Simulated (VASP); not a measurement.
**A VASP study of TaS2 (PBEsol): structure first, properties next**

Aim: relax TaS2 with PBEsol, compute its properties on that cell and hold them against experiment. The steps: relaxing cell and atoms (PBEsol), single point with fields (PBEsol), bands along the symmetry lines (PBEsol), density of states (PBEsol), vibrations at Γ (PBEsol), optical spectrum (PBEsol), bands along the symmetry lines (PBEsol + SOC), bands along the symmetry lines (HSE06), bands along the symmetry lines (TB-mBJ) and bands along the symmetry lines (PBEsol), changed input. The start is a cell from a database of measured crystal structures.

Main program and level: VASP 6.6.1; PBEsol; plane waves and PAW (Ta_pv, S), in the first sound run; inputs show where later runs differ.

Experimental background.

“Anisotropic, Intermediate Coupling Superconductivity in Cu0.03TaS2” (2008, arxiv:0811.3466) quotes from earlier work for TaS2, 2H (undoped host): lattice constant c (c of pristine TaS2) 1.208 nm [passing remark in the calculation section; source and temperature of the XRD data not …].

“Multiphonon interactions and collective excitations in charge density wave of transition metal dichalcogenides” (2023, arxiv:2311.02371) reports for TaS2, 2H, by Raman spectroscopy (single crystal grown by iodine vapor transport, 300 K): Raman mode (E2g^2 interlayer mode) about 26 cm⁻¹; Raman mode (E2g^1 in-plane mode) about 290 cm⁻¹; Raman mode (A1g out-of-plane mode) about 404 cm⁻¹.

Report form: the programs' logs are mostly left out.

## 1. The structure

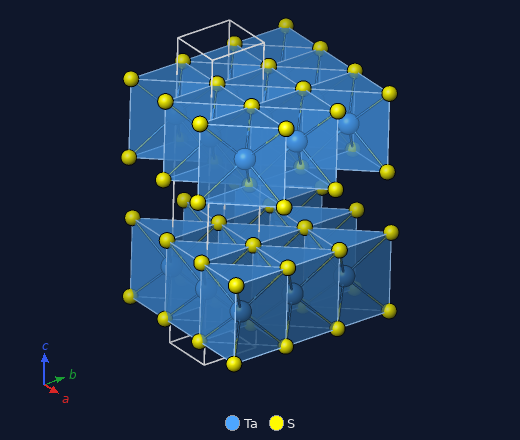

The starting structure, seen slightly off an axis (tantalum blue, sulfur yellow). 2×2×1 cells are drawn. Some periodic images of atoms are drawn too.

## 2. Relaxing cell and atoms (PBEsol)

Properties are meant for the cell that this level of theory prefers, so cell and atoms are relaxed first (ISIF = 3) until forces and stress are small; EDIFFG sets the threshold. PBEsol restores the gradient expansion of exchange and is tuned for the cells of solids.

Input file INCAR:

```
SYSTEM = TaS2
PREC = Accurate
ENCUT = 400
EDIFF = 1E-06
NELM = 100
ISMEAR = 0
SIGMA = 0.05
LREAL = .FALSE.
ALGO = Normal
GGA = PS
NBANDS = 29
LASPH = .TRUE.
LORBIT = 11
LWAVE = .FALSE.
LCHARG = .FALSE.
KPAR = 4
IBRION = 2
NSW = 60
ISIF = 3
EDIFFG = -0.01
```

Input file POSCAR:

```
TaS2
1.0
    3.3140000000      0.0000000000      0.0000000000
   -1.6570000000      2.8700081881      0.0000000000
    0.0000000000      0.0000000000     12.0970000000
Ta S
2 4
Direct
    0.0000000000      0.0000000000      0.2500000000
    0.0000000000      0.0000000000      0.7500000000
    0.3333333333      0.6666666667      0.1212000000
    0.6666666667      0.3333333333      0.6212000000
    0.3333333333      0.6666666667      0.3788000000
    0.6666666667      0.3333333333      0.8788000000
```

Input file KPOINTS:

```
Automatic mesh
0
Gamma
7 7 2
0 0 0
```

Potentials, in the order of the species: Ta_pv and S (PBE family, release 64).

Command:

```sh
$ mpirun -np 4 vasp_std
```

Run time: 1.9 min. Hardware: 4 MPI ranks of Intel Xeon Platinum 8488C (Sapphire Rapids), shared host; peak memory 0.87 GiB.

The k-mesh is coarse for a metal. The bonds form layers, held to each other by dispersion, which PBEsol lacks, so the spacing between them is unreliable. The PAW data sets were made with PBE, which is usual practice but a small mismatch for other functionals. The run keeps the 24 symmetry operations of its start, so it cannot find a distortion of lower symmetry.

Step by step:

```tsv
step	energy less that of the first step (eV)	largest force (eV/Å)	pressure (GPa)	volume (Å³)
1	0.0000	0.1066	-1.39	115.06
2	0.0074	0.2900	2.45	112.32
3	-0.0060	0.0491	0.11	113.95
4	-0.0071	0.0369	0.02	113.89
5	-0.0072	0.0227	0.03	113.90
6	-0.0072	0.0212	0.03	113.90
7	-0.0073	0.0196	0.04	113.96
8	-0.0075	0.0139	0.05	114.12
9	-0.0079	0.0026	0.08	114.44
10	-0.0081	0.0202	0.14	115.09
11	-0.0081	0.0007	-0.03	115.28
```

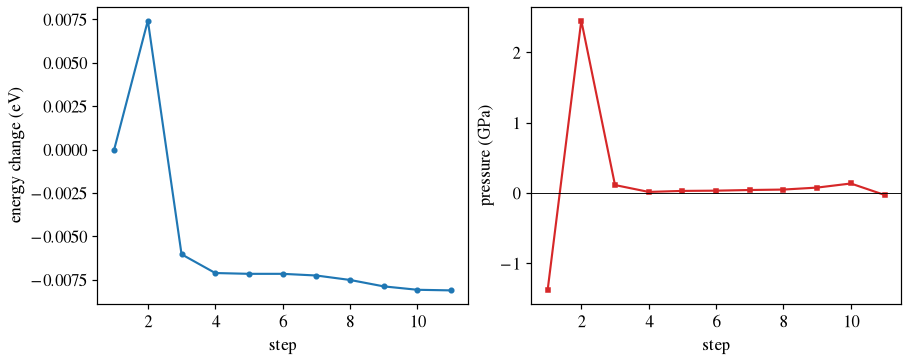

Energy and pressure along the relaxation.

```tsv
conventional cell, symmetrised	before	after	change
a (Å)	3.314	3.296	-0.5 %
b (Å)	3.314	3.296	-0.5 %
c (Å)	12.097	12.255	+1.3 %
volume (Å³/atom)	19.18	19.21	+0.2 %
```

The atoms that moved most (Å, as changes of fractional coordinates times the final cell):

```tsv
atom	dx	dy	dz	length
S4	0.000	0.000	0.020	0.020
S6	0.000	0.000	-0.020	0.020
S5	0.000	0.000	-0.020	0.020
S3	0.000	0.000	0.020	0.020
```

Final coordinates:

```
Ta S
1.0
     3.29579    0.00000    0.00000
    -1.64789    2.85424    0.00000
     0.00000    0.00000   12.25466
Ta S
2 4
Direct
  0.00000 0.00000 0.25000
  0.00000 0.00000 0.75000
  0.33333 0.66667 0.12281
  0.66667 0.33333 0.62281
  0.33333 0.66667 0.37719
  0.66667 0.33333 0.87719
```

Numbers from this step:

```yaml
electrons: 46
bands: 29
irreducible_k_points: 16
symmetry_operations: 24
free_energy_toten: -49.29 eV
energy_at_zero_smearing: -49.29 eV
fermi_energy: 4.609 eV
pressure: -0.02759 GPa
metallic: yes
scf_cycles_over_all_ionic_steps: 81
```

It ends with a largest force of 0.001 eV/Å and a pressure of -0.03 GPa. The volume lies +0.2 % from that of the database's start.

## 3. Single point with fields (PBEsol)

A single point on the relaxed cell gives a clean self-consistent state, with density, ELF and potential written out.

INCAR, as its differences from that of step 2:

```diff
@@ -14,7 +14,5 @@
 LWAVE = .FALSE.
-LCHARG = .FALSE.
-KPAR = 4
-IBRION = 2
-NSW = 60
-ISIF = 3
-EDIFFG = -0.01
+LCHARG = .TRUE.
+ISIF = 2
+LELF = .TRUE.
+LVHAR = .TRUE.
```

Input file POSCAR:

```
TaS2
1.0
    3.2957885858      0.0000000000      0.0000000000
   -1.6478942929      2.8542366408      0.0000000000
    0.0000000000      0.0000000000     12.2546584145
Ta S
2 4
Direct
    0.0000000000      0.0000000000      0.2500000000
    0.0000000000      0.0000000000      0.7500000000
    0.3333333333      0.6666666667      0.1228084195
    0.6666666667      0.3333333333      0.6228084195
    0.3333333333      0.6666666667      0.3771915805
    0.6666666667      0.3333333333      0.8771915805
```

KPOINTS is that of step 2.

Command:

```sh
$ mpirun -np 4 vasp_std
```

Elapsed: 24 s, on 4 MPI ranks; peak memory 0.54 GiB; 93 s of CPU time.

Numbers from this step:

```yaml
scf_cycles: 14
bands: 32
pressure: -0.03037 GPa
```

Valence electrons inside each PAW sphere by angular momentum. Sphere charges, by row:

```tsv
atom	s (e)	p (e)	d (e)	tot (e)
Ta1	0.302	6.223	2.337	8.862
Ta2	0.302	6.223	2.337	8.862
S3	1.347	2.364	0	3.711
S4	1.347	2.364	0	3.711
S5	1.347	2.364	0	3.711
S6	1.347	2.364	0	3.711
```

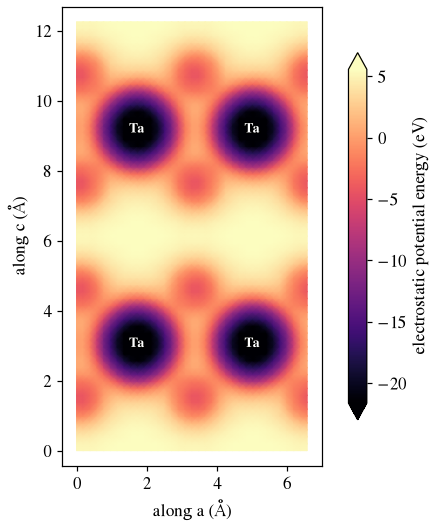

Electrostatic potential energy in the ac plane at fractional y = 0.000, with atoms of Ta within 0.2 Å of it. With pseudopotentials it is smooth inside the atoms' cores, unlike the true potential. The map starts off the cell's origin, so that atoms lie inside it.

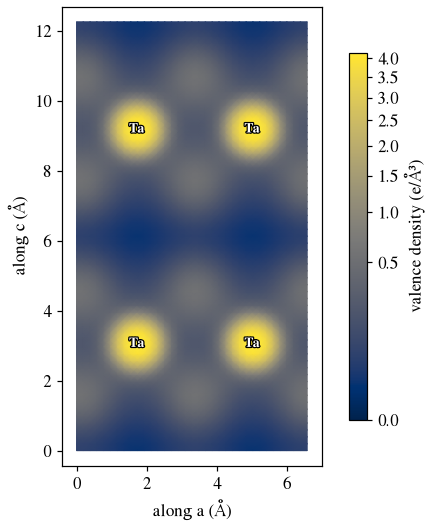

Valence density in the ac plane at fractional y = 0.000, with atoms of Ta within 0.2 Å of it. It is the smooth field of the valence electrons, not physical close to the nuclei. The map starts off the cell's origin, so that atoms lie inside it. The colour scale is stretched toward low values.

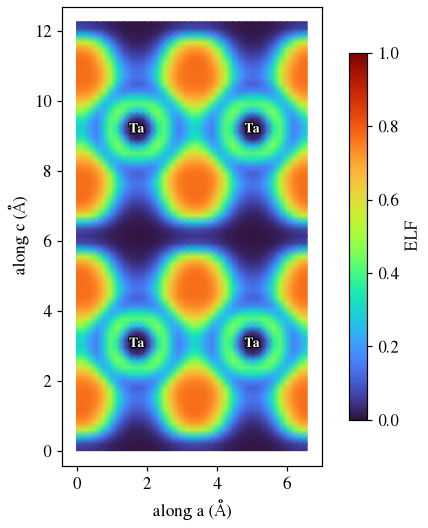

ELF in the ac plane at fractional y = 0.000, with atoms of Ta within 0.2 Å of it. It is the smooth field of the valence electrons, not physical close to the nuclei. The map starts off the cell's origin, so that atoms lie inside it.

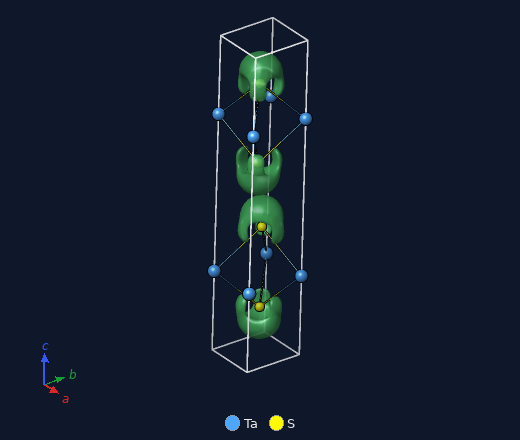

Surface of ELF = 0.85. Bonds to atoms that aren't drawn are left out.

In this run the pressure is -0.03 GPa, small enough to go on.

## 4. Bands along the symmetry lines (PBEsol)

Levels along the symmetry lines show where the bands peak and cross; KPOINTS_OPT computes them in the converged potential.

Input file INCAR:

```
SYSTEM = TaS2
PREC = Accurate
ENCUT = 400
EDIFF = 1E-06
NELM = 100
ISMEAR = 0
SIGMA = 0.05
LREAL = .FALSE.
ALGO = Normal
GGA = PS
NBANDS = 39
LASPH = .TRUE.
LORBIT = 11
LWAVE = .FALSE.
LCHARG = .FALSE.
KPAR = 4
```

POSCAR is that of step 3.

KPOINTS is that of step 3.

Input file KPOINTS_OPT:

```
Line mode
16
Line-mode
Reciprocal
  0.00000000   0.00000000   0.00000000 GAMMA
  0.50000000   0.00000000   0.00000000 M

  0.50000000   0.00000000   0.00000000 M
  0.33333333   0.33333333   0.00000000 K

  0.33333333   0.33333333   0.00000000 K
  0.00000000   0.00000000   0.00000000 GAMMA

  0.00000000   0.00000000   0.00000000 GAMMA
  0.00000000   0.00000000   0.50000000 A

  0.00000000   0.00000000   0.50000000 A
  0.50000000   0.00000000   0.50000000 L

  0.50000000   0.00000000   0.50000000 L
  0.33333333   0.33333333   0.50000000 H

  0.33333333   0.33333333   0.50000000 H
  0.00000000   0.00000000   0.50000000 A

  0.50000000   0.00000000   0.50000000 L
  0.50000000   0.00000000   0.00000000 M

  0.33333333   0.33333333   0.00000000 K
  0.33333333   0.33333333   0.50000000 H
```

Command:

```sh
$ mpirun -np 4 vasp_std
```

It took 1.7 min on 4 MPI ranks; peak memory 0.99 GiB; 6.8 min of CPU time.

Spin-orbit coupling is off here; with elements this heavy it splits and shifts levels by tenths of an eV or more.

Numbers from this step:

- bands: 39
- pressure: -0.02941 GPa

Electronic bands along the path, in eV, zero at the Fermi level; # counts the bands kept:

```tsv
point	#9	#10	#11	#12	#13	#14	#15	#16
Γ	-1.24	-1.21	-1.21	-0.29	0.58	1.67	3.28	3.28
M	-2.21	-1.29	-1.06	-0.98	-0.45	-0.12	3.78	3.83
K	-3.03	-2.51	-1.86	-1.86	0.74	0.74	2.48	2.51
Γ	-1.24	-1.21	-1.21	-0.29	0.58	1.67	3.28	3.28
A	-1.23	-1.23	-1.23	-1.23	1.34	1.34	3.32	3.32
L	-1.67	-1.67	-1.17	-1.17	-0.21	-0.21	3.80	3.80
H	-2.76	-2.76	-1.83	-1.83	0.76	0.76	2.50	2.50
A	-1.23	-1.23	-1.23	-1.23	1.34	1.34	3.32	3.32
jump to L	-1.67	-1.67	-1.17	-1.17	-0.21	-0.21	3.80	3.80
M	-2.21	-1.29	-1.06	-0.98	-0.45	-0.12	3.78	3.83
jump to K	-3.03	-2.51	-1.86	-1.86	0.74	0.74	2.48	2.51
H	-2.76	-2.76	-1.83	-1.83	0.76	0.76	2.50	2.50
```

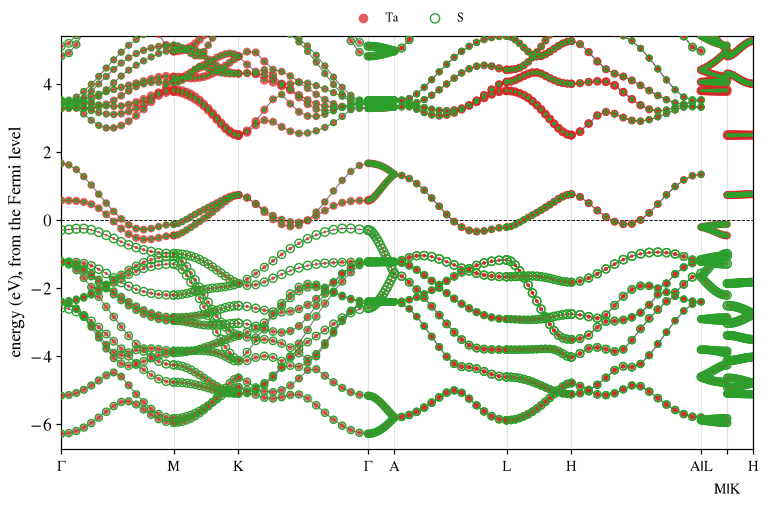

Electronic bands along the path; dots are coloured as in the legend, and their area grows with the weight.

There is no gap at this level.

## 5. Density of states (PBEsol)

A density of states needs more k-points than a total energy; ISMEAR = -5 takes tetrahedra, and LORBIT projects the states on the PAW spheres. The mesh is finer than in the run before.

INCAR, as its differences from that of step 4:

```diff
@@ -5,3 +5,3 @@
 NELM = 100
-ISMEAR = 0
+ISMEAR = -5
 SIGMA = 0.05
@@ -16 +16,2 @@
 KPAR = 4
+NEDOS = 2001
```

POSCAR is that of step 4.

Input file KPOINTS:

```
Automatic mesh
0
Gamma
10 10 3
0 0 0
```

Command:

```sh
$ mpirun -np 4 vasp_std
```

Elapsed: 31 s, on 4 MPI ranks; peak memory 0.96 GiB.

The DOS at the Fermi level is high for the number of transition-metal atoms. It is one value on this mesh and may be a narrow spike; if it stands, a magnetic instability is possible, which a run without spin can't show. With tetrahedra the forces and stress of a metal are not exact derivatives of the energy.

Numbers from this step:

- irreducible k-points: 28
- Fermi energy: 4.627 eV
- pressure: -0.07795 GPa
- DOS at the Fermi level: 5.610 states/eV/cell

The density of states has structure finer than the step of the table below, so its rows give means over 1 eV, whole bins alone (the curve runs from -12.0 to 3.40 eV). Peaks (eV: height): total -3.9: 10.2, -3.7: 10.2, -1.9: 11.7, 3.3: 10.6; S p -3.9: 3.47, -3.7: 3.45, -2.8: 3.55, -1.9: 4.86; Ta d -2.8: 1.86, -1.9: 2.02, -0.1: 3.20, 3.3: 5.32; Ta p -3.9: 0.255, -3.7: 0.282, -2.7: 0.19, -1.9: 0.277; S s -4.2: 0.239, -3.7: 0.379, -1.9: 0.0675, 3.3: 0.136.

States under -12.0 eV and over 3.4 eV are left out. Density of states against energy, zero at the Fermi level; means over each step; values in states/eV/cell:

```tsv
energy (eV)	total	S p	Ta d	Ta p	S s	Ta s
-7	0	0	0	0	0	0
-6	1.09	0.321	0.0962	0.0138	0.0229	0.0859
-5	4.38	1.38	0.603	0.0641	0.0745	0.180
-4	4.91	1.64	0.677	0.113	0.181	0.141
-3	5.07	1.94	0.952	0.106	0.0463	0.0244
-2	5.54	2.32	0.944	0.137	0.0350	0.0168
-1	2.96	1.46	0.278	0.0859	0.0384	0.00168
0	3.52	0.537	1.59	0.0572	0.0269	0.0170
1	0.539	0.0867	0.265	0.00218	0.00817	0.00535
2	0.00350	6.2e-4	0.00172	0	1.1e-4	7.7e-5
```

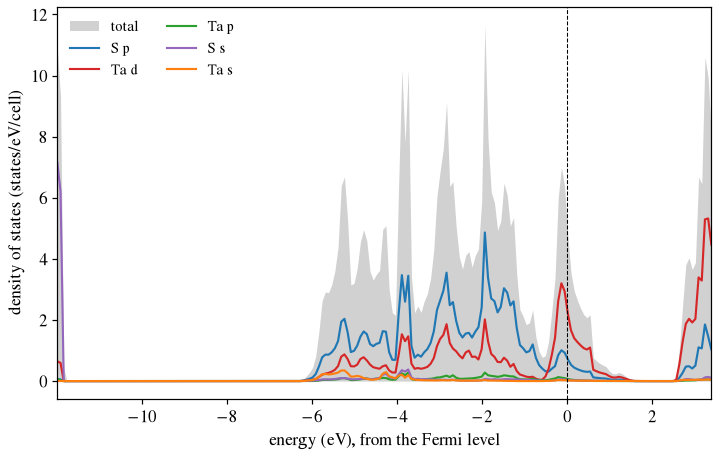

Density of states against energy.

The finer mesh and the other smearing move the Fermi level by +0.02 eV from the 7×7×2 run, a small shift, which tests the Fermi level alone. Of the states within 0.3 eV of the Fermi level, the largest shares in the PAW spheres are Ta d 46 % and S p 15 %. The rest lies in smaller channels or between the spheres.

## 6. Vibrations at Γ (PBEsol)

Zone-centre modes test whether the atoms sit at a minimum within this cell. IBRION = 8 takes the force constants from linear response, which needs tightly converged orbitals.

Input file INCAR:

```
SYSTEM = TaS2
PREC = Accurate
ENCUT = 400
EDIFF = 1E-08
NELM = 100
ISMEAR = 1
SIGMA = 0.2
LREAL = .FALSE.
ALGO = Normal
GGA = PS
NBANDS = 29
LASPH = .TRUE.
LORBIT = 11
LWAVE = .FALSE.
LCHARG = .FALSE.
KPAR = 4
IBRION = 8
ISIF = 2
```

POSCAR is that of step 5.

Input file KPOINTS:

```
Automatic mesh
0
Gamma
11 11 3
0 0 0
```

Command:

```sh
$ mpirun -np 4 vasp_std
```

Run time: 13 min. Hardware: 4 MPI ranks; peak memory 3.4 GiB; 51 min of CPU time.

Energies printed during the response cycles are not total energies of the cell.

This step gave:

```yaml
bands: 29
irreducible_k_points: 32
pressure_of_the_cell: -0.07051 GPa
largest_force_of_the_cell: 0.02494 eV/Å
fermi_energy: 4.632 eV
```

Modes at Γ, with each element's share of the kinetic energy:

```tsv
mode	frequency (cm⁻¹)	symmetry	Ta %	S %
1	-0.2	acoustic	74	26
2	-0.2	acoustic	74	26
3	-0.1	acoustic	74	26
4	18.2	E2g	74	26
5	18.2	E2g	74	26
6	27.6	Bg	75	25
7	224.7	E1g	0	100
8	224.7	E1g	0	100
9	227.7	E2u	0	100
10	227.7	E2u	0	100
11	286.6	E2g	26	74
12	286.6	E2g	26	74
13	291.4	E1u	26	74
14	291.4	E1u	26	74
15	352.3	A2u	26	74
16	376.7	Bg	25	75
17	388.3	Bu	0	100
18	391.8	A1g	0	100
```

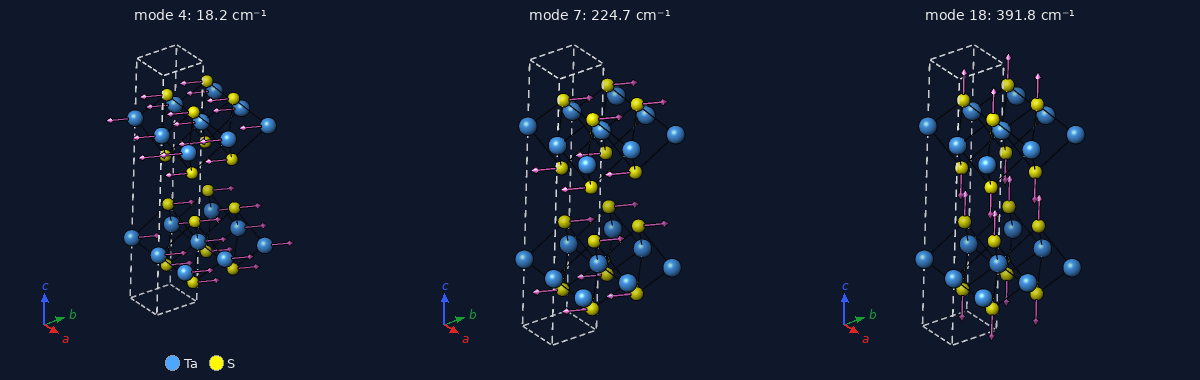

Displacement patterns of modes 4, 7 and 18 at Γ; arrows are exaggerated. Bonds to atoms that aren't drawn are left out. 2×2×1 cells are drawn. Some periodic images of atoms are drawn too.

The three acoustic modes lie within 0.2 cm⁻¹ of zero, and all others are real. By the characters of their eigenvectors the optical modes sort into (cm⁻¹) Raman active: E2g 18, E1g 225, E2g 287, A1g 392; infrared active: E1u 291, A2u 352; silent: Bg 28, E2u 228, Bg 377, Bu 388. B labels carry no number here, since it depends on the setting of the axes. With a centre of inversion no mode is active in both.

## 7. Optical spectrum (PBEsol)

LOPTICS sums transitions from filled to empty bands. NBANDS is raised for it.

Input file INCAR:

```
SYSTEM = TaS2
PREC = Accurate
ENCUT = 400
EDIFF = 1E-06
NELM = 100
ISMEAR = 0
SIGMA = 0.05
LREAL = .FALSE.
ALGO = Normal
GGA = PS
NBANDS = 71
LASPH = .TRUE.
LORBIT = 11
LWAVE = .FALSE.
LCHARG = .FALSE.
KPAR = 4
LOPTICS = .TRUE.
NEDOS = 1500
CSHIFT = 0.1
```

POSCAR is that of step 6.

Input file KPOINTS:

```
Automatic mesh
0
Gamma
10 10 3
0 0 0
```

Command:

```sh
$ mpirun -np 4 vasp_std
```

The job ended after 52 s (4 MPI ranks; peak memory 1.4 GiB).

These are independent-particle spectra without excitons or local fields, and fine structure depends on the mesh and on CSHIFT. The intraband (Drude) part is not in this spectrum.

This step gave:

| Item | Value |
| --- | --- |
| bands | 71 |
| irreducible k-points | 28 |
| energy at zero smearing | -49.28 eV |
| Fermi energy | 4.639 eV |
| pressure | -0.07965 GPa |

The imaginary dielectric function has structure finer than the step of the table below, so its rows give means over 2 eV, whole bins alone (the curve runs from 0 to 25.0 eV). Peaks (eV: height): xx 0.1: 15.3, 1.9: 3.76, 3.9: 11.1, 4.8: 13.5, 5.2: 13.3; zz 0.7: 28.2, 6.4: 13.0.

Imaginary dielectric function against photon energy; means over each step:

```tsv
photon energy (eV)	xx	zz
2	2.55	2.20
4	9.96	4.67
6	9.97	11.1
8	6.30	8.65
10	3.86	5.26
12	3.01	3.04
14	2.02	1.81
16	1.08	0.883
18	0.577	0.463
20	0.269	0.290
22	0.188	0.149
```

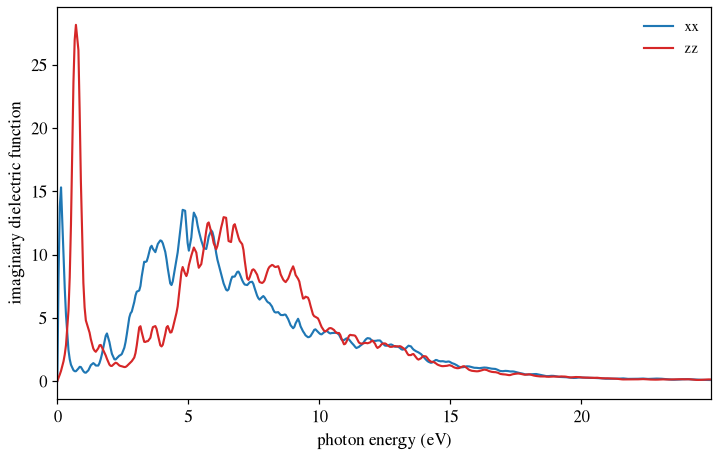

Imaginary dielectric function, plotted against photon energy.

The real dielectric function by photon energy:

```tsv
photon energy (eV)	xx	zz
0	31.5	21.2
2	10.2	6.32
4	7.64	9.73
6	-0.265	5.32
8	-1.43	1.30
10	-0.989	-3.36
12	-1.00	-1.68
14	-1.81	-1.75
16	-0.945	-1.11
18	-0.608	-0.630
20	-0.197	-0.257
22	0.0994	0.0593
24	0.278	0.266
```

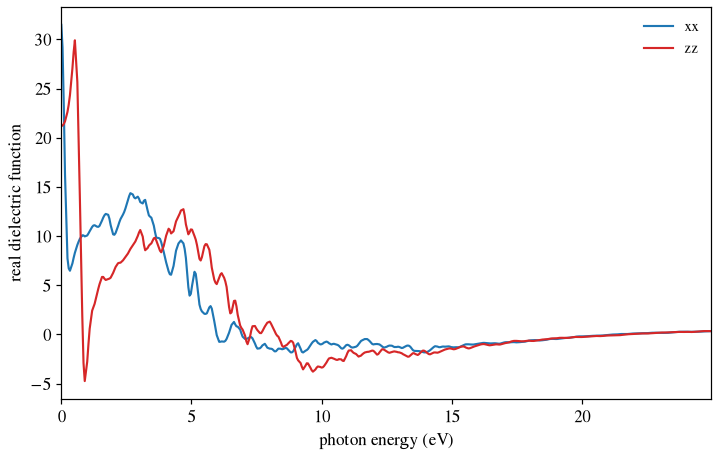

Real dielectric function, plotted against photon energy.

Force by atom:

```tsv
atom	x (eV/Å)	y (eV/Å)	z (eV/Å)	size
Ta1	0.0000	0.0000	0.0000	0.0000
Ta2	0.0000	0.0000	0.0000	0.0000
S3	0.0000	0.0000	-0.0592	0.0592
S4	0.0000	0.0000	-0.0592	0.0592
S5	0.0000	0.0000	0.0592	0.0592
S6	0.0000	0.0000	0.0592	0.0592
```

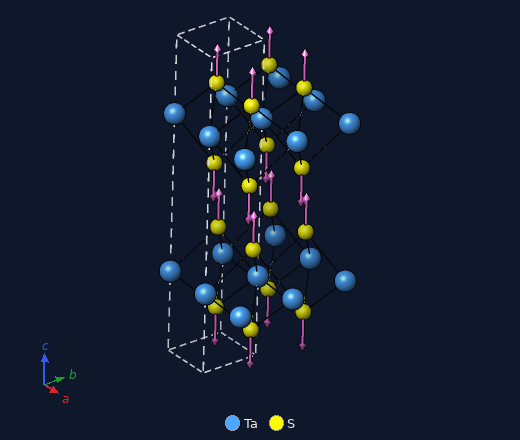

Force as arrows, the longest 0.0592 eV/Å. Bonds to atoms that aren't drawn are left out. 2×2×1 cells are drawn. Some periodic images of atoms are drawn too.

(Continued in part 2 of 2.)

[Lines on the potential files, build, host, timing and source positions are cut from VASP's logs without a mark.]

[Logs are printed without paths, hosts, clocks, repeated set-up lines and the standing remarks that a program may print on its own settings, such as how far it seeks lower states.]

[Hosts, paths, dates, database ids (printed as entryN), source tags and the programs' standing remarks are cut or masked in the printed files.]

[A measured line is paired with the nearest computed mode of its activity, which favours agreement.]

[In band tables of VASP the shares of atoms and orbitals are scaled to a sum of 1 inside the atoms' spheres.]
